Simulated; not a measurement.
# Charge states of O_i in Ga₂O₃

An O interstitial, placed in a void with 5 neighbours (O_i) in Ga₂O₃ (C2/m), in a supercell of 160 atoms, by r²SCAN. Formation energies are given under Ga-rich conditions. The solid line is the lowest formation energy, dotted lines continue each charge state, and the slope is the charge.

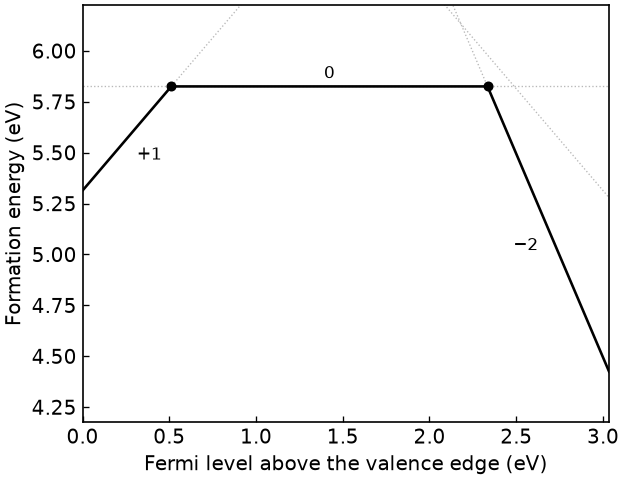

From the valence edge to the conduction edge the lowest charge state goes +1 → 0 → −2. The transition levels are ε(+1/0) = 0.51 eV and ε(0/−2) = 2.33 eV above the valence edge. −1 is never the lowest state: the defect goes from 0 straight to −2, which is called negative-U behaviour.

Charge states from +1 to −2 were run. Only this site was run; in some charge states another one may be lower. Charged states carry corrections for the periodic images and the potential's zero, of up to 0.41 eV. The gap is 3.04 eV in r²SCAN, as a rule still less than the measured one. Compounds other than the host aren't considered in these limits.

Values given without a source come from calculations.

Wall times in the study that this comes from, which may hold more runs than are used here, on shared hosts:

| run | level | formula | atoms | charge | k-mesh | cutoff | hardware | runs | wall time |
| --- | --- | --- | --- | --- | --- | --- | --- | --- | --- |
| cell relaxation | r2SCAN | Ga2O3 | 10 | 0 | 9×9×5 | 500 eV | 1 × NVIDIA GB200 (shared by up to 2 runs) with 32 threads of Arm Neoverse V2 | 1 | 6.7 s |
| SCF | r2SCAN | Ga2O3 | 10 | 0 | 9×9×5 | 500 eV | 1 × NVIDIA GB200 (shared by up to 2 runs) with 32 threads of Arm Neoverse V2 | 1 | 2.1 s |
| SCF | r2SCAN | Ga2O3 | 160 | 0 | 1×1×1 | 500 eV | 1 × NVIDIA GB200 (shared by up to 2 runs) with 32 threads of Arm Neoverse V2 | 1 | 2 s |
| relaxation of atoms | r2SCAN | Ga2O3 | 160 | 0 | 1×1×1 | 500 eV | 1 × NVIDIA GB200 (shared by up to 2 runs) with 32 threads of Arm Neoverse V2 | 2 | 4 to 7.1 s each |
| relaxation of atoms | r2SCAN | Ga64O97 | 161 | -2 to 0 | 1×1×1 | 500 eV | 1 × NVIDIA GB200 (shared by up to 2 runs) with 32 threads of Arm Neoverse V2 | 2 | 19 to 23 s each |
| relaxation of atoms | r2SCAN, spin-polarised | Ga64O97 | 161 | -2 to +1 | 1×1×1 | 500 eV | 1 × NVIDIA GB200 (shared by up to 2 runs) with 32 threads of Arm Neoverse V2 | 4 | 26 to 43 s each |
| relaxation of atoms | r2SCAN | Ga2O3 | 40 | 0 | 1×2×2 | 500 eV | 1 × NVIDIA GB200 (shared by up to 2 runs) with 32 threads of Arm Neoverse V2 | 1 | 2.5 s |
| SCF and bands | r2SCAN | Ga2O3 | 10 | 0 | 9×9×5 | 500 eV | 1 × NVIDIA GB200 (shared by up to 2 runs) with 32 threads of Arm Neoverse V2 | 2 | 5.6 to 12 s each |
| SCF, from a saved state | r2SCAN | Ga64O97 | 161 | -2 to 0 | 1×1×1 | 500 eV | 1 × NVIDIA GB200 (shared by up to 2 runs) with 32 threads of Arm Neoverse V2 | 6 | 3.8 to 6.2 s each |
| SCF and fields at the nuclei, from a saved state | r2SCAN, spin-polarised | Ga64O97 | 161 | -2 to +1 | 1×1×1 | 500 eV | 1 × NVIDIA GB200 (shared by up to 2 runs) with 32 threads of Arm Neoverse V2 | 4 | 13 to 15 s each |
| SCF | r2SCAN | Ga2O3 | 40 | 0 | 1×2×2 | 500 eV | 1 × NVIDIA GB200 (shared by up to 2 runs) with 32 threads of Arm Neoverse V2 | 1 | 2.4 s |
| place-levels (post-processing) | r2SCAN | Ga64O97 | 161 | 0 | – | – | 32 threads of Arm Neoverse V2 | 1 | 0.91 s |

Each time is that of one step. Some steps read the files of earlier runs, which need not all be listed here.
